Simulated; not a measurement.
# Nb₅Ru₆: electron bands

A slab with the composition Nb₅Ru₆, 8.2 Å thick, with a = 4.503 Å in the plane. These bands were calculated with the PBEsol functional and spin–orbit coupling (a plane-wave cutoff of 420 eV and 12 × 12 × 1 k-points). Zero is the Fermi level.

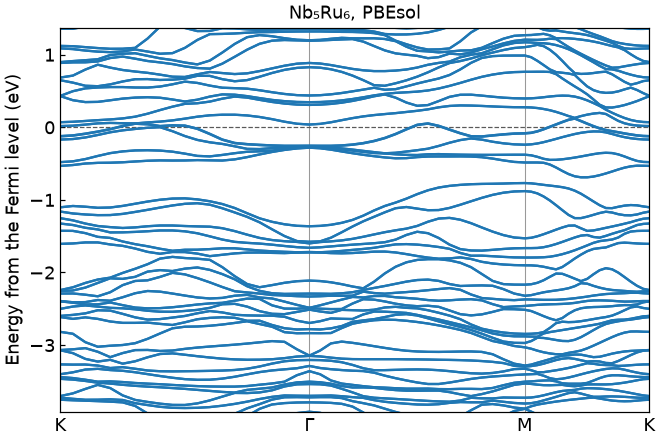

There is no gap: one band passes through the Fermi level on the path, each holding both spins. It runs from −0.26 eV between Γ and K (about 10 % of the way from Γ) to 0.12 eV between M and K (about 40 % of the way from M).

Measured cost: 13 min on 8 threads of Arm Neoverse V1, shared host (SCF and bands, PBEsol, spin-orbit, Nb5Ru6, 11 atoms, k-mesh 12×12×1, cutoff 420 eV).
